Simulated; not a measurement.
Geometry relaxation, with input and output: K₂VCrO₄ (part 1 of 3)

System: K₂VCrO₄ (C2/m, 8 atoms in the cell).
Method: DFT PBE+U+D3(BJ), scalar-relativistic, plane waves, PAW, Ueff = 3.25 eV on V d; Ueff = 3.7 eV on Cr d, spin-polarised.

The structure derives from a Materials Project entry. It belongs to a series of runs on one base structure; here: Li replaced by K, relaxed. Figures and captions count atoms from 1; the log counts them from 0 in places.

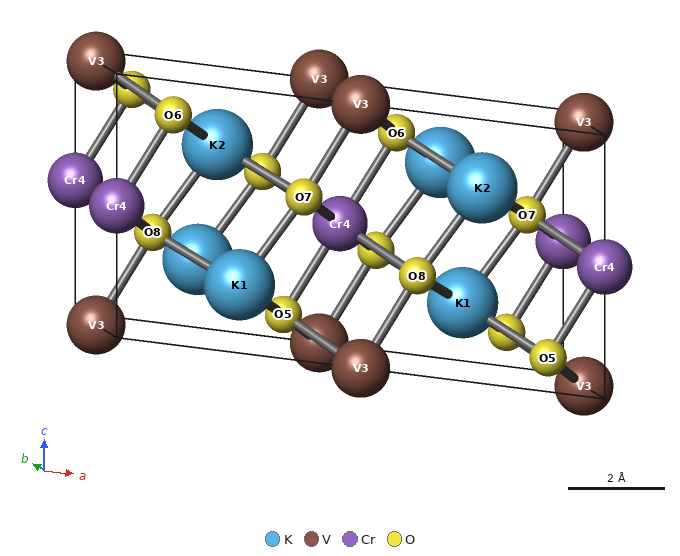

**Figure 1.** The structure as given in the input (ball-and-stick view of the cell 2 times as large as that of the calculation, set on its symmetry axes, seen slightly off an axis; atoms are numbered from 1 in the order of the input).

**Input file**
```yaml
crystal:
  lattice:
    - [5.3862009211, -1.6265784131, -0.0139822212]
    - [5.3862009211, 1.6265784131, -0.0139822212]
    - [-0.9204108568, 0.0, 5.5417578018]
  atoms:
    - { symbol: K, position: [0.2513470192, 0.2513470192, 0.2587329863] }
    - { symbol: K, position: [0.7486529808, 0.7486529808, 0.7412670137] }
    - { symbol: V, position: [0.5, 0.5, 0.0], spin: 1.9 }
    - { symbol: Cr, position: [0.0, 0.0, 0.5], spin: -3.12 }
    - { symbol: O, position: [0.8840964741, 0.8840964741, 0.1288540757] }
    - { symbol: O, position: [0.1159035259, 0.1159035259, 0.8711459243] }
    - { symbol: O, position: [0.3838020406, 0.3838020406, 0.622262558] }
    - { symbol: O, position: [0.6161979594, 0.6161979594, 0.377737442] }
basis:
  ecutwfc: 420
kpoints:
  mp_grid: { grid: [6, 6, 4] }
hamiltonian:
  xc: pbe
  dispersion: d3bj
  hubbard:
    sites:
      - { species: V, l: d, u_eff: 3.25 }
      - { species: Cr, l: d, u_eff: 3.7 }
scf:
  occupations: { method: gaussian, width: 0.1 }
output:
  forces: true
  stress: true
  eigenvalues: true
  populations: true
magnetization:
  spin_polarized: true
relax:
  adjacent_minimum: "off"
  f_tol: 0.0325
  max_steps: 70
  cell: { stress_tol: 0.24 }
```

Machine: 2 threads of Intel Xeon (Sapphire Rapids), 16 GiB of memory available, shared host.

Command:
```bash
dft run input.yaml --threads 2 --pin off --max-ram 5120MiB --backend cpu --events-out ev --progress --plain --runs-dir out
```

**The program's output**
```
K: projections on atomic orbitals take those of the free atom [Ne] 3s2 3p6 4s1, of charge +0.00 (hamiltonian.pseudopotentials.projection_atoms); the dataset's partial waves leave at most 2.3e-7 of an orbital's norm unspanned inside its sphere
V: projections on atomic orbitals take those of the free atom [Ne] 3s2 3p6 3d3 4s2, of charge +0.00 (hamiltonian.pseudopotentials.projection_atoms); the dataset's partial waves leave at most 5.8e-7 of an orbital's norm unspanned inside its sphere
Cr: projections on atomic orbitals take those of the free atom [Ne] 3s2 3p6 3d5 4s1, of charge +0.00 (hamiltonian.pseudopotentials.projection_atoms); the dataset's partial waves leave at most 7.0e-7 of an orbital's norm unspanned inside its sphere
O: projections on atomic orbitals take those of the free atom [He] 2s2 2p4, of charge +0.00 (hamiltonian.pseudopotentials.projection_atoms); the dataset's partial waves leave at most 1.9e-8 of an orbital's norm unspanned inside its sphere
Engine: dft, x86_64-unknown-linux-gnu
Pseudopotentials: kind: paw
Pseudopotential: K, paw, valence charge 9, recommended cutoff 420 eV (normal), K.paw
Pseudopotential: V, paw, valence charge 13, recommended cutoff 420 eV (normal), V.paw
Pseudopotential: Cr, paw, valence charge 14, recommended cutoff 420 eV (normal), Cr.paw
Pseudopotential: O, paw, valence charge 6, recommended cutoff 420 eV (normal), O.paw
Functional definition: PBE
  parameter kappa = 0.804
  parameter beta = 0.06672455060314922
  exchange = pbe_x(kappa = kappa, mu = beta*pi^2/3)
  correlation = pbe_c(beta = beta)
Crystal: 8 atoms, lattice volume = 97.062 Å³
Basis set: ecut = 420 eV, 1913 PW (Γ), exchange–correlation on 80×80×80 points (8 copies of the dense FFT grid, shifted against one another)
Bands: 46, of which v1, the nominal top of the filled ones, is band 35 counted from 1 (34 counted from 0)
Symmetry: 4 space group operations
Space group: C2/m (ITA 12), of the structure as read, at distance tolerance 4.6e-5 Å
Magnetic group: BNS 12.58 (UNI 65), of the structure as read, at distance tolerance 4.6e-5 Å
k-points: 47 of 144
Non-local potential: K, projectors of the file, l = 0: 3, l = 1: 2, l = 2: 2
Non-local potential: V, projectors of the file, l = 0: 3, l = 1: 2, l = 2: 3, l = 3: 1
Non-local potential: Cr, projectors of the file, l = 0: 3, l = 1: 2, l = 2: 3, l = 3: 1
Non-local potential: O, projectors of the file, l = 0: 2, l = 1: 2, l = 2: 1
PAW form: soft (Blöchl's): semilocal exchange-correlation on the pseudo side does not see the compensation charge
PAW one-centre angular grid: K, 110 points (default); XC on 64 Gauss nodes
PAW one-centre angular grid: V, 590 points (default); XC on 64 Gauss nodes
PAW one-centre angular grid: Cr, 590 points (default); XC on 64 Gauss nodes
PAW one-centre angular grid: O, 110 points (default); XC on 64 Gauss nodes
Initial density: superposition of atomic densities (chi_scale 0.1, normalization cell, long waves kept (reshape's long-wave potential 0.02 eV rms))
Starting moments: Σ|m| = 5.02 μB on 2 of 8 sites
Initial wavefunctions: pseudopotential atomic-orbital guess
Functional: x = pbe(κ = 0.804, μ = 0.2195149727645171), c = pbe(β = 0.06672455060314922)
SCF iter   1: F=—  HF=-11634.637162 eV  |F-HF|=—  |Δ(HF+E_count)|=         —  Δρ=8.05e-2 (↑8.05e-2 ↓6.28e-2)  dr2=2.24e1  dr2_m=1.36e0  M=0.447 μB ∫|m|=5.938 μB  β_m=0.30  ethr=3.10e-3  ⟨swp⟩=6.8  Hψ=16643  notcnv=0  defer=21
preconditioner: auto → Kerker (q_TF=auto, 2.577 Å⁻¹)  [metal: Δε(μ)=0.005 eV  Ē_g=11.964 eV  σ=0.100 eV  W_gap=0.03  n_scr=28 (ndim 8)  ℏωp=26.4 eV  f_vac=0.000  D(μ)=8.18/eV (n_scr^D=98)]
spin=Collinear: Kerker preconditioning applied to the charge; magnetization (m = ρ↑ − ρ↓) channel mixes plain (no charge-response kernel on spin).
SCF iter   2: F=—  HF=-11634.311431 eV  |F-HF|=—  |Δ(HF+E_count)|=   3.26e-1  Δρ=4.62e-2 (↑3.63e-2 ↓4.62e-2)  dr2=5.11e0  dr2_m=7.93e-1  M=-1.000 μB ∫|m|=6.004 μB  β_m=0.30  ethr=3.10e-3  ⟨swp⟩=3.0  Hψ=9157  notcnv=0  defer=317
SCF iter   3: F=—  HF=-11634.333149 eV  |F-HF|=—  |Δ(HF+E_count)|=   2.17e-2  Δρ=3.00e-2 (↑3.00e-2 ↓2.80e-2)  dr2=3.45e0  dr2_m=3.66e-1  M=-1.000 μB ∫|m|=5.972 μB  β_m=1.00  ethr=3.10e-3  ⟨swp⟩=2.0  Hψ=5648  notcnv=0  defer=320
SCF iter   4: F=—  HF=-11633.946707 eV  |F-HF|=—  |Δ(HF+E_count)|=   3.86e-1  Δρ=1.91e-2 (↑1.91e-2 ↓9.09e-3)  dr2=7.61e-1  dr2_m=4.02e-2  M=-1.000 μB ∫|m|=6.220 μB  β_m=1.00  ethr=3.10e-3  ⟨swp⟩=2.7  Hψ=8175  notcnv=0  defer=329
SCF iter   5: F=—  HF=-11634.091505 eV  |F-HF|=—  |Δ(HF+E_count)|=   1.45e-1  Δρ=8.98e-3 (↑8.98e-3 ↓8.41e-3)  dr2=3.62e-1  dr2_m=6.73e-3  M=-1.000 μB ∫|m|=6.133 μB  β_m=0.30  ethr=1.10e-3  ⟨swp⟩=2.0  Hψ=5776  notcnv=0  defer=352
SCF iter   6: F=—  HF=-11634.209779 eV  |F-HF|=—  |Δ(HF+E_count)|=   1.18e-1  Δρ=8.76e-3 (↑8.76e-3 ↓6.09e-3)  dr2=1.55e-1  dr2_m=1.98e-2  M=-1.000 μB ∫|m|=6.111 μB  β_m=0.30  ethr=5.25e-4  ⟨swp⟩=2.2  Hψ=7492  notcnv=0  defer=352
SCF iter   7: F=—  HF=-11634.304722 eV  |F-HF|=—  |Δ(HF+E_count)|=   9.49e-2  Δρ=5.46e-3 (↑5.46e-3 ↓4.49e-3)  dr2=5.12e-2  dr2_m=1.20e-2  M=-1.000 μB ∫|m|=6.094 μB  β_m=0.30  ethr=2.25e-4  ⟨swp⟩=2.5  Hψ=6444  notcnv=0  defer=350
SCF iter   8: F=—  HF=-11634.363443 eV  |F-HF|=—  |Δ(HF+E_count)|=   5.87e-2  Δρ=2.98e-3 (↑2.98e-3 ↓2.96e-3)  dr2=6.33e-3  dr2_m=6.35e-3  M=-1.000 μB ∫|m|=6.055 μB  β_m=0.30  ethr=7.42e-5  ⟨swp⟩=2.0  Hψ=8029  notcnv=0  defer=350
Mixer restart at iter 8: flushing history
spin-set hold released at iteration 8 (site moments contracting): the magnetisation degrees of freedom join the quasi-Newton model from the next iteration; the mixer history was flushed
SCF iter   9: F=—  HF=-11637.669687 eV  |F-HF|=—  |Δ(HF+E_count)|=         —  Δρ=4.57e-2 (↑4.57e-2 ↓3.60e-3)  dr2=5.35e-1  dr2_m=4.55e-1  M=-1.000 μB ∫|m|=5.911 μB  β_m=1.00  ethr=9.17e-6  ⟨swp⟩=1.1  Hψ=4039  notcnv=0  defer=350
Mixer restart at iter 9: flushing history
SCF iter  10: F=—  HF=-11634.456955 eV  |F-HF|=—  |Δ(HF+E_count)|=    3.21e0  Δρ=5.17e-3 (↑5.17e-3 ↓3.82e-3)  dr2=5.07e-2  dr2_m=3.90e-3  M=-1.000 μB ∫|m|=5.859 μB  β_m=0.30  ethr=7.25e-5  ⟨swp⟩=2.5  Hψ=8243  notcnv=0  defer=355
SCF iter  11: F=—  HF=-11634.458401 eV  |F-HF|=—  |Δ(HF+E_count)|=   1.45e-3  Δρ=3.73e-3 (↑3.73e-3 ↓2.04e-3)  dr2=1.90e-2  dr2_m=1.93e-3  M=-1.000 μB ∫|m|=5.868 μB  β_m=0.50  ethr=7.25e-5  ⟨swp⟩=2.0  Hψ=4989  notcnv=0  defer=355
SCF iter  12: F=—  HF=-11634.464283 eV  |F-HF|=—  |Δ(HF+E_count)|=   5.88e-3  Δρ=1.92e-3 (↑1.92e-3 ↓1.39e-3)  dr2=7.89e-3  dr2_m=5.72e-4  M=-1.000 μB ∫|m|=5.858 μB  β_m=0.59  ethr=2.76e-5  ⟨swp⟩=1.5  Hψ=4175  notcnv=0  defer=355
Mixer restart at iter 12: flushing history
SCF iter  13: F=—  HF=-11632.521391 eV  |F-HF|=—  |Δ(HF+E_count)|=         —  Δρ=4.06e-3 (↑4.06e-3 ↓1.96e-3)  dr2=5.53e-3  dr2_m=5.47e-3  M=-1.000 μB ∫|m|=5.786 μB  β_m=1.00  ethr=1.14e-5  ⟨swp⟩=2.1  Hψ=7124  notcnv=0  defer=355
Mixer restart at iter 13: flushing history
SCF iter  14: F=—  HF=-11634.470501 eV  |F-HF|=—  |Δ(HF+E_count)|=    1.95e0  Δρ=1.51e-3 (↑9.04e-4 ↓1.51e-3)  dr2=2.24e-3  dr2_m=7.20e-4  M=-1.000 μB ∫|m|=5.819 μB  β_m=0.59  ethr=7.25e-5  ⟨swp⟩=1.7  Hψ=5903  notcnv=0  defer=358
SCF iter  15: F=—  HF=-11634.471293 eV  |F-HF|=—  |Δ(HF+E_count)|=   7.91e-4  Δρ=8.28e-4 (↑8.28e-4 ↓4.53e-4)  dr2=5.62e-4  dr2_m=2.21e-4  M=-1.000 μB ∫|m|=5.826 μB  β_m=0.71  ethr=3.24e-6  ⟨swp⟩=2.0  Hψ=7518  notcnv=0  defer=358
SCF iter  16: F=—  HF=-11638.186908 eV  |F-HF|=—  |Δ(HF+E_count)|=         —  Δρ=4.77e-2 (↑4.77e-2 ↓1.12e-3)  dr2=5.06e-1  dr2_m=5.17e-1  M=-1.000 μB ∫|m|=5.877 μB  β_m=1.00  ethr=8.14e-7  ⟨swp⟩=2.0  Hψ=6977  notcnv=0  defer=358
Mixer restart at iter 16: flushing history
SCF iter  17: F=—  HF=-11634.455088 eV  |F-HF|=—  |Δ(HF+E_count)|=    3.73e0  Δρ=4.99e-3 (↑4.99e-3 ↓2.16e-3)  dr2=2.70e-2  dr2_m=3.61e-3  M=-1.000 μB ∫|m|=5.885 μB  β_m=0.71  ethr=7.25e-5  ⟨swp⟩=2.5  Hψ=8242  notcnv=0  defer=358
SCF iter  18: F=—  HF=-11634.463744 eV  |F-HF|=—  |Δ(HF+E_count)|=   8.66e-3  Δρ=2.35e-3 (↑2.35e-3 ↓1.25e-3)  dr2=8.89e-3  dr2_m=7.54e-4  M=-1.000 μB ∫|m|=5.887 μB  β_m=0.85  ethr=3.92e-5  ⟨swp⟩=1.6  Hψ=6220  notcnv=0  defer=358
SCF iter  19: F=—  HF=-11634.467166 eV  |F-HF|=—  |Δ(HF+E_count)|=   3.42e-3  Δρ=1.07e-3 (↑1.07e-3 ↓7.25e-4)  dr2=2.98e-3  dr2_m=6.99e-5  M=-1.000 μB ∫|m|=5.886 μB  β_m=0.76  ethr=1.29e-5  ⟨swp⟩=2.0  Hψ=7291  notcnv=0  defer=358
SCF iter  20: F=—  HF=-11634.466906 eV  |F-HF|=—  |Δ(HF+E_count)|=   2.59e-4  Δρ=4.41e-4 (↑4.41e-4 ↓2.84e-4)  dr2=3.90e-4  dr2_m=2.95e-5  M=-1.000 μB ∫|m|=5.890 μB  β_m=0.88  ethr=4.31e-6  ⟨swp⟩=2.1  Hψ=6654  notcnv=0  defer=358
SCF iter  21: F=—  HF=-11634.467151 eV  |F-HF|=—  |Δ(HF+E_count)|=   2.45e-4  Δρ=2.87e-4 (↑2.51e-4 ↓2.87e-4)  dr2=2.61e-4  dr2_m=1.09e-5  M=-1.000 μB ∫|m|=5.888 μB  β_m=0.81  ethr=5.65e-7  ⟨swp⟩=2.0  Hψ=6269  notcnv=0  defer=358
SCF iter  22: F=—  HF=-11634.467181 eV  |F-HF|=—  |Δ(HF+E_count)|=   2.98e-5  Δρ=1.62e-4 (↑1.62e-4 ↓1.28e-4)  dr2=4.39e-5  dr2_m=6.14e-6  M=-1.000 μB ∫|m|=5.890 μB  β_m=0.91  ethr=3.78e-7  ⟨swp⟩=2.0  Hψ=6072  notcnv=0  defer=358
SCF iter  23: F=—  HF=-11634.467266 eV  |F-HF|=—  |Δ(HF+E_count)|=   8.52e-5  Δρ=1.43e-4 (↑1.43e-4 ↓5.14e-5)  dr2=1.42e-5  dr2_m=4.07e-6  M=-1.000 μB ∫|m|=5.889 μB  β_m=0.95  ethr=6.37e-8  ⟨swp⟩=2.0  Hψ=7255  notcnv=0  defer=358
SCF iter  24: F=—  HF=-11634.467317 eV  |F-HF|=—  |Δ(HF+E_count)|=   5.08e-5  Δρ=1.27e-4 (↑1.27e-4 ↓2.34e-5)  dr2=9.04e-6  dr2_m=3.37e-6  M=-1.000 μB ∫|m|=5.889 μB  β_m=0.84  ethr=2.06e-8  ⟨swp⟩=2.0  Hψ=7115  notcnv=0  defer=358
SCF iter  25: F=—  HF=-11634.467450 eV  |F-HF|=—  |Δ(HF+E_count)|=         —  Δρ=2.39e-4 (↑2.39e-4 ↓1.79e-5)  dr2=1.99e-5  dr2_m=1.29e-5  M=-1.000 μB ∫|m|=5.889 μB  β_m=1.00  ethr=1.31e-8  ⟨swp⟩=2.0  Hψ=7115  notcnv=0  defer=358
Mixer restart at iter 25: flushing history
SCF iter  26: F=—  HF=-11633.453308 eV  |F-HF|=—  |Δ(HF+E_count)|=         —  Δρ=1.61e-2 (↑1.61e-2 ↓2.34e-5)  dr2=2.77e-1  dr2_m=5.78e-2  M=-1.000 μB ∫|m|=6.111 μB  ethr=7.25e-5  ⟨swp⟩=1.5  Hψ=4420  notcnv=0  defer=358
Mixer restart at iter 26: flushing history
SCF iter  27: F=—  HF=-11634.467394 eV  |F-HF|=—  |Δ(HF+E_count)|=         —  Δρ=1.09e-4 (↑1.09e-4 ↓1.44e-5)  dr2=5.93e-6  dr2_m=2.60e-6  M=-1.000 μB ∫|m|=5.889 μB  β_m=0.98  ethr=1.31e-8  ⟨swp⟩=3.9  Hψ=8566  notcnv=0  defer=222
SCF iter  28: F=—  HF=-11634.467416 eV  |F-HF|=—  |Δ(HF+E_count)|=   2.20e-5  Δρ=1.02e-4 (↑1.02e-4 ↓1.54e-5)  dr2=4.93e-6  dr2_m=2.27e-6  M=-1.000 μB ∫|m|=5.889 μB  β_m=0.41  ethr=8.59e-9  ⟨swp⟩=2.0  Hψ=5813  notcnv=0  defer=222
SCF iter  29: F=—  HF=-11634.467483 eV  |F-HF|=—  |Δ(HF+E_count)|=         —  Δρ=2.13e-4 (↑2.13e-4 ↓1.53e-5)  dr2=1.60e-5  dr2_m=1.03e-5  M=-1.000 μB ∫|m|=5.888 μB  β_m=1.00  ethr=7.14e-9  ⟨swp⟩=2.1  Hψ=6917  notcnv=0  defer=222
Mixer restart at iter 29: flushing history
SCF iter  30: F=—  HF=-11633.884279 eV  |F-HF|=—  |Δ(HF+E_count)|=         —  Δρ=2.22e-2 (↑9.65e-5 ↓2.22e-2)  dr2=6.23e-1  dr2_m=1.10e-1  M=-1.000 μB ∫|m|=6.368 μB  ethr=7.25e-5  ⟨swp⟩=1.5  Hψ=5122  notcnv=0  defer=222
Mixer restart at iter 30: flushing history
SCF iter  31: F=—  HF=-11634.467438 eV  |F-HF|=—  |Δ(HF+E_count)|=         —  Δρ=9.83e-5 (↑9.83e-5 ↓1.66e-5)  dr2=5.35e-6  dr2_m=2.04e-6  M=-1.000 μB ∫|m|=5.888 μB  β_m=0.99  ethr=7.14e-9  ⟨swp⟩=3.0  Hψ=7414  notcnv=0  defer=222
SCF iter  32: F=—  HF=-11634.467456 eV  |F-HF|=—  |Δ(HF+E_count)|=   1.79e-5  Δρ=9.30e-5 (↑9.30e-5 ↓2.92e-5)  dr2=5.17e-6  dr2_m=1.83e-6  M=-1.000 μB ∫|m|=5.888 μB  β_m=0.99  ethr=7.14e-9  ⟨swp⟩=2.0  Hψ=8037  notcnv=0  defer=221
SCF iter  33: F=—  HF=-11634.467472 eV  |F-HF|=—  |Δ(HF+E_count)|=   1.64e-5  Δρ=9.22e-5 (↑9.22e-5 ↓4.02e-5)  dr2=7.82e-6  dr2_m=1.74e-6  M=-1.000 μB ∫|m|=5.888 μB  β_m=0.02  ethr=7.14e-9  ⟨swp⟩=2.0  Hψ=7068  notcnv=0  defer=221
SCF iter  34: F=—  HF=-11634.467476 eV  |F-HF|=—  |Δ(HF+E_count)|=   3.85e-6  Δρ=8.52e-5 (↑8.52e-5 ↓9.46e-6)  dr2=3.33e-6  dr2_m=1.57e-6  M=-1.000 μB ∫|m|=5.888 μB  β_m=0.02  ethr=7.14e-9  ⟨swp⟩=2.0  Hψ=5087  notcnv=0  defer=221
SCF iter  35: F=—  HF=-11634.467485 eV  |F-HF|=—  |Δ(HF+E_count)|=   9.35e-6  Δρ=8.21e-5 (↑8.21e-5 ↓9.13e-6)  dr2=3.09e-6  dr2_m=1.46e-6  M=-1.000 μB ∫|m|=5.888 μB  β_m=0.08  ethr=4.83e-9  ⟨swp⟩=2.0  Hψ=4497  notcnv=0  defer=221
SCF iter  36: F=—  HF=-11634.467537 eV  |F-HF|=—  |Δ(HF+E_count)|=   5.23e-5  Δρ=6.45e-5 (↑6.45e-5 ↓1.31e-5)  dr2=2.26e-6  dr2_m=8.65e-7  M=-1.000 μB ∫|m|=5.887 μB  β_m=0.39  ethr=4.48e-9  ⟨swp⟩=2.0  Hψ=7115  notcnv=0  defer=221
SCF iter  37: F=—  HF=-11634.467600 eV  |F-HF|=—  |Δ(HF+E_count)|=   6.20e-5  Δρ=3.50e-5 (↑3.50e-5 ↓5.96e-6)  dr2=7.37e-7  dr2_m=2.54e-7  M=-1.000 μB ∫|m|=5.886 μB  β_m=0.84  ethr=3.27e-9  ⟨swp⟩=3.1  Hψ=7949  notcnv=0  defer=221
SCF iter  38: F=—  HF=-11634.467613 eV  |F-HF|=—  |Δ(HF+E_count)|=   1.36e-5  Δρ=1.70e-5 (↑1.70e-5 ↓3.96e-6)  dr2=2.10e-7  dr2_m=6.02e-8  M=-1.000 μB ∫|m|=5.886 μB  β_m=0.92  ethr=1.07e-9  ⟨swp⟩=3.0  Hψ=9167  notcnv=0  defer=221
SCF iter  39: F=-11634.467614 eV  HF=-11634.467614 eV  |F-HF|=1.70e-8  |Δ(HF+E_count)|=   5.25e-7  Δρ=7.87e-6 (↑7.87e-6 ↓4.28e-6)  dr2=7.23e-8  dr2_m=1.10e-8  M=-1.000 μB ∫|m|=5.886 μB  ethr=1.45e-10  ⟨swp⟩=7.0  Hψ=20417  notcnv=0
SCF 1 converged in 39 iterations: F = -11634.467614 eV  dr2 = 7.23e-8
  greatest PAW one-centre occupation: 1.000 electrons in one spin orbital (limit 2), on the Cr atom at site 3 (counted from 0), in its partial waves of l = 0
```

Run time: the PBE+U+D3(BJ) cell relaxation behind this (8 atoms in its input) took 2.3 min of wall time on 2 threads of Intel Xeon Platinum 8488C (Sapphire Rapids). The machine was shared, so the time is rough. The program was a development build.
